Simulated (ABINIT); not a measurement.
# Optical-spectrum calculation, with input and output: Sn2Ir (part 1 of 2)

System: Sn2Ir (3 atoms in the cell).
Method: Kohn-Sham DFT of a periodic cell, LDA, PseudoDojo NC SR LDA v0.4.1 standard, no spin polarisation (ABINIT 10.8.3).

The structure derives from an entry of the Crystallography Open Database.

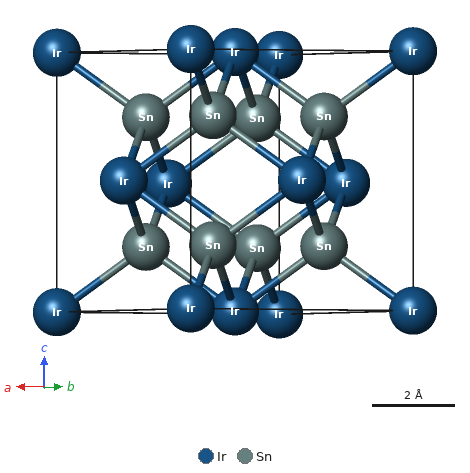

*The input geometry (ball-and-stick view of the cell 4 times as large as that of the calculation, set on its symmetry axes, seen at an oblique angle). An atom can appear more than once, as a periodic image.*

### The input
```
# Datasets
ndtset 3

# Pseudopotentials
pp_dirpath "./"
pseudos "Ir.upf, Sn.upf"

# Structure
acell 3*1.0 Angstrom
rprim
     0.0000000000     3.1690000000     3.1690000000
     3.1690000000     0.0000000000     3.1690000000
     3.1690000000     3.1690000000     0.0000000000
ntypat 2
znucl 77 50
natom 3
typat 1 2 2
xred
            0.0            0.0            0.0
            3/4            3/4            3/4
            1/4            1/4            1/4

# Plane-wave basis
ecut 35.0

# k points
ngkpt 8 8 8
nshiftk 4
shiftk
     0.5000000000     0.5000000000     0.5000000000
     0.5000000000     0.0000000000     0.0000000000
     0.0000000000     0.5000000000     0.0000000000
     0.0000000000     0.0000000000     0.5000000000
istwfk *1

# Exchange and correlation
ixc 7

# Bands and occupations
occopt 6
tsmear 0.136 eV

# SCF cycle
nstep 80

# Output
iomode 3
prteig 0
prtebands 0

# Dataset 1: ground state
nband1 27
tolvrs1 1.0e-12
prtden1 1
prtwf1 0
kptopt1 1

# Dataset 2: empty bands at fixed density
iscf2 -3
getden2 1
nband2 32
nbdbuf2 4
tolwfr2 1.0e-12
nstep2 120
prtden2 0
kptopt2 1

# Dataset 3: wave functions and velocity matrix elements in the full zone
optdriver3 8
wfk_task3 "wfk_optics_fullbz"
getwfk3 2
nband3 28
kptopt3 1
prtevk3 1
inclvkb3 2
```

### File optic.abi
```
&FILES
 ddkfile_1 = 'runo_DS3_1_EVK.nc',
 ddkfile_2 = 'runo_DS3_2_EVK.nc',
 ddkfile_3 = 'runo_DS3_3_EVK.nc',
 wfkfile = 'runo_DS3_WFK.nc'
/
&PARAMETERS
 broadening = 0.007350,
 domega = 0.002,
 maxomega = 0.8,
 scissor = 0.000000,
 tolerance = 0.002
/
&COMPUTATIONS
 num_lin_comp = 1,
 lin_comp = 11,
 num_nonlin_comp = 0
/
```

Machine: 4 threads of AMD EPYC 7571, 32 GiB of memory available, shared host.

Launch command:
```bash
mpirun --bind-to none -np 4 abinit run.abi > log 2>&1
optic optic.abi > optic.log 2>&1
```

### Log
```
.Version 10.8.3 of ABINIT
 DATASET    1 : space group Fm -3 m (#225); Bravais cF (face-center cubic)
================================================================================
 Values of the parameters that define the memory need for DATASET  1.
     intxc =       0    ionmov =       0      iscf =       7    lmnmax =       8
     lnmax =       8     mgfft =      48  mpssoang =       4    mqgrid =    3001
     natom =       3  nloc_mem =       1    nspden =       1   nspinor =       1
    nsppol =       1      nsym =      48    n1xccc =    2501    ntypat =       2
    occopt =       6   xclevel =       1
       mpw =        4276          nfft =      110592          nkpt =          60
================================================================================
================================================================================

 DATASET    2 : space group Fm -3 m (#225); Bravais cF (face-center cubic)
================================================================================
 Values of the parameters that define the memory need for DATASET  2.
     intxc =       0    ionmov =       0      iscf =      -3    lmnmax =       8
     lnmax =       8     mgfft =      48  mpssoang =       4    mqgrid =    3001
     natom =       3  nloc_mem =       1    nspden =       1   nspinor =       1
    nsppol =       1      nsym =      48    n1xccc =    2501    ntypat =       2
    occopt =       6   xclevel =       1
       mpw =        4276          nfft =      110592          nkpt =          60
================================================================================
================================================================================

 DATASET    3 : space group Fm -3 m (#225); Bravais cF (face-center cubic)
================================================================================
 Values of the parameters that define the memory need for DATASET  3.
     intxc =       0    ionmov =       0      iscf =       7    lmnmax =       8
     lnmax =       8     mgfft =      48  mpssoang =       4    mqgrid =    3001
     natom =       3  nloc_mem =       1    nspden =       1   nspinor =       1
    nsppol =       1      nsym =      48    n1xccc =    2501    ntypat =       2
    occopt =       6   xclevel =       1
       mpw =        4276          nfft =      110592          nkpt =          60
================================================================================
================================================================================

--------------------------------------------------------------------------------
------------- Echo of variables that govern the present computation ------------
--------------------------------------------------------------------------------
 -outvars: echo values of preprocessed input variables --------
            acell      1.8897261259E+00  1.8897261259E+00  1.8897261259E+00 Bohr
              amu      1.92220000E+02  1.18710000E+02
             ecut      3.50000000E+01 Hartree
           getden1          0
           getden2          1
           getden3          0
           getwfk1          0
           getwfk2          0
           getwfk3          2
             iscf1          7
             iscf2         -3
             iscf3          7
              ixc           7
           jdtset        1    2    3
                       outvar_i_n : Printing only first  50 k-points.
         kptrlatt        8   -8    8     -8    8    8     -8   -8    8
          kptrlen      9.58166735E+01
            natom           3
            nband1         27
            nband2         32
            nband3         28
           nbdbuf1          0
           nbdbuf2          4
           nbdbuf3          0
           ndtset           3
            ngfft          48      48      48
             nkpt          60
            nstep1         80
            nstep2        120
            nstep3         80
             nsym          48
           ntypat           2
                       prtocc : prtvol=0, do not print more k-points.
                       prtocc : prtvol=0, do not print more k-points.
                       prtocc : prtvol=0, do not print more k-points.
           occopt           6
        optdriver1          0
        optdriver2          0
        optdriver3          8
           prtden1          1
           prtden2          0
           prtden3          1
        prtebands           0
           prteig           0
           prtevk1          0
           prtevk2          0
           prtevk3          1
            prtwf1          0
            prtwf2          1
            prtwf3          1
            rprim      0.0000000000E+00  3.1690000000E+00  3.1690000000E+00
                       3.1690000000E+00  0.0000000000E+00  3.1690000000E+00
                       3.1690000000E+00  3.1690000000E+00  0.0000000000E+00
           shiftk      5.00000000E-01  5.00000000E-01  5.00000000E-01
          spgroup         225
           tolvrs1     1.00000000E-12
           tolvrs2     0.00000000E+00
           tolvrs3     0.00000000E+00
           tolwfr1     0.00000000E+00
           tolwfr2     1.00000000E-12
           tolwfr3     0.00000000E+00
           tsmear      4.99790782E-03 Hartree
            typat      1  2  2
         wfk_task1          0
         wfk_task2          0
         wfk_task3          7
                       outvars : Printing only first  50 k-points.
           xangst      0.0000000000E+00  0.0000000000E+00  0.0000000000E+00
                       4.7535000000E+00  4.7535000000E+00  4.7535000000E+00
                       1.5845000000E+00  1.5845000000E+00  1.5845000000E+00
            xcart      0.0000000000E+00  0.0000000000E+00  0.0000000000E+00
                       8.9828131395E+00  8.9828131395E+00  8.9828131395E+00
                       2.9942710465E+00  2.9942710465E+00  2.9942710465E+00
             xred      0.0000000000E+00  0.0000000000E+00  0.0000000000E+00
                       7.5000000000E-01  7.5000000000E-01  7.5000000000E-01
                       2.5000000000E-01  2.5000000000E-01  2.5000000000E-01
            znucl       77.00000   50.00000

================================================================================

 chkinp: Checking input parameters for consistency, jdtset=   1.

 chkinp: Checking input parameters for consistency, jdtset=   2.

 chkinp: Checking input parameters for consistency, jdtset=   3.

================================================================================
== DATASET  1 ==================================================================

--- !DatasetInfo
iteration_state: {dtset: 1, }
dimensions: {natom: 3, nkpt: 60, mband: 27, nsppol: 1, nspinor: 1, nspden: 1, mpw: 4276, }
cutoff_energies: {ecut:  35.0, pawecutdg:  -1.0, }
electrons: {nelect:   4.50000000E+01, charge:   0.00000000E+00, occopt:   6.00000000E+00, tsmear:   4.99790782E-03, }
meta: {optdriver: 0, ionmov: 0, optcell: 0, iscf: 7, paral_kgb: 0, }
...

 Exchange-correlation functional for the present dataset will be:
  LDA: Perdew-Wang 92 LSD fit to Ceperley-Alder data - ixc=7
  J.P.Perdew and Y.Wang, PRB 45, 13244 (1992)

 Real(R)+Recip(G) space primitive vectors, cartesian coordinates (Bohr,Bohr^-1):
 R(1)=  0.0000000  5.9885421  5.9885421  G(1)= -0.0834928  0.0834928  0.0834928
 R(2)=  5.9885421  0.0000000  5.9885421  G(2)=  0.0834928 -0.0834928  0.0834928
 R(3)=  5.9885421  5.9885421  0.0000000  G(3)=  0.0834928  0.0834928 -0.0834928
 Unit cell volume ucvol=  4.2952982E+02 bohr^3
 Angles (23,13,12)=  6.00000000E+01  6.00000000E+01  6.00000000E+01 degrees

 getcut: wavevector=  0.0000  0.0000  0.0000  ngfft=  48  48  48
         ecut(hartree)=     35.000   => boxcut(ratio)=   2.12817

--- Pseudopotential description ------------------------------------------------
- pspini: atom type   1  psp file is ./Ir.upf
  77.00000  17.00000  180309                  znucl, zion, pspdat
12 -1012 3 -1 1296                            pspcod,pspxc,lmax,lloc,mmax
     nproj     2     2     2     2

- pspini: atom type   2  psp file is ./Sn.upf
  50.00000  14.00000  180309                  znucl, zion, pspdat
12 -1012 2 -1 1608                            pspcod,pspxc,lmax,lloc,mmax
     nproj     2     2     2     0

   4.16358382E+03                                ecore*ucvol(ha*bohr**3)
--------------------------------------------------------------------------------

================================================================================

--- !BeginCycle
iteration_state: {dtset: 1, }
solver: {iscf: 7, nstep: 80, nline: 4, wfoptalg: 0, }
tolerances: {tolvrs: 1.00E-12, }
...

     iter   Etot(hartree)      deltaE(h)  residm     vres2
 ETOT  1  -271.76871689491    -2.718E+02 2.726E-01 5.174E+02
 ETOT  2  -272.06544827360    -2.967E-01 1.580E-02 5.545E+02
 ETOT  3  -272.13849065333    -7.304E-02 1.558E-02 9.200E+01
 ETOT  4  -272.15094291028    -1.245E-02 4.956E-03 1.453E+00
 ETOT  5  -272.15115331140    -2.104E-04 4.554E-03 1.068E-01
 ETOT  6  -272.15116817947    -1.487E-05 1.236E-03 2.495E-03
 ETOT  7  -272.15116852718    -3.477E-07 9.181E-04 2.169E-04
 ETOT  8  -272.15116854617    -1.899E-08 2.894E-04 4.738E-05
 ETOT  9  -272.15116855244    -6.270E-09 3.442E-04 5.316E-07
 ETOT 10  -272.15116855250    -5.696E-11 1.731E-04 1.868E-10
 ETOT 11  -272.15116855251    -1.410E-11 3.025E-04 8.387E-12
 ETOT 12  -272.15116855250     1.040E-11 1.394E-04 3.708E-13

 At SCF step   12       vres2   =  3.71E-13 < tolvrs=  1.00E-12 =>converged.

 Cartesian components of stress tensor (hartree/bohr^3)
  sigma(1 1)=  6.87619804E-05  sigma(3 2)=  0.00000000E+00
  sigma(2 2)=  6.87619804E-05  sigma(3 1)=  0.00000000E+00
  sigma(3 3)=  6.87619804E-05  sigma(2 1)=  0.00000000E+00

--- !ResultsGS
iteration_state: {dtset: 1, }
comment   : Summary of ground state results
lattice_vectors:
- [  0.0000000,   5.9885421,   5.9885421, ]
- [  5.9885421,   0.0000000,   5.9885421, ]
- [  5.9885421,   5.9885421,   0.0000000, ]
lattice_lengths: [   8.46908,    8.46908,    8.46908, ]
lattice_angles: [ 60.000,  60.000,  60.000, ] # degrees, (23, 13, 12)
lattice_volume:   4.2952982E+02
convergence: {deltae:  1.040E-11, res2:  3.708E-13, residm:  1.394E-04, diffor: null, }
etotal    :  -2.72151169E+02
entropy   :   0.00000000E+00
fermie    :   3.25714314E-01
cartesian_stress_tensor: # hartree/bohr^3
- [  6.87619804E-05,   0.00000000E+00,   0.00000000E+00, ]
- [  0.00000000E+00,   6.87619804E-05,   0.00000000E+00, ]
- [  0.00000000E+00,   0.00000000E+00,   6.87619804E-05, ]
pressure_GPa:  -2.0230E+00
xred      :
- [  0.0000E+00,   0.0000E+00,   0.0000E+00, Ir]
- [  7.5000E-01,   7.5000E-01,   7.5000E-01, Sn]
- [  2.5000E-01,   2.5000E-01,   2.5000E-01, Sn]
cartesian_forces: # hartree/bohr
- [ -3.51275661E-31,   5.85459435E-31,   2.91937180E-47, ]
- [ -3.51275661E-31,   5.85459435E-31,   3.51275661E-31, ]
- [  7.02551321E-31,  -1.17091887E-30,  -3.51275661E-31, ]
force_length_stats: {min:   6.82757160E-31, max:   1.40997303E-30, mean:   9.53517680E-31, }
...

 Integrated electronic density in atomic spheres:
```
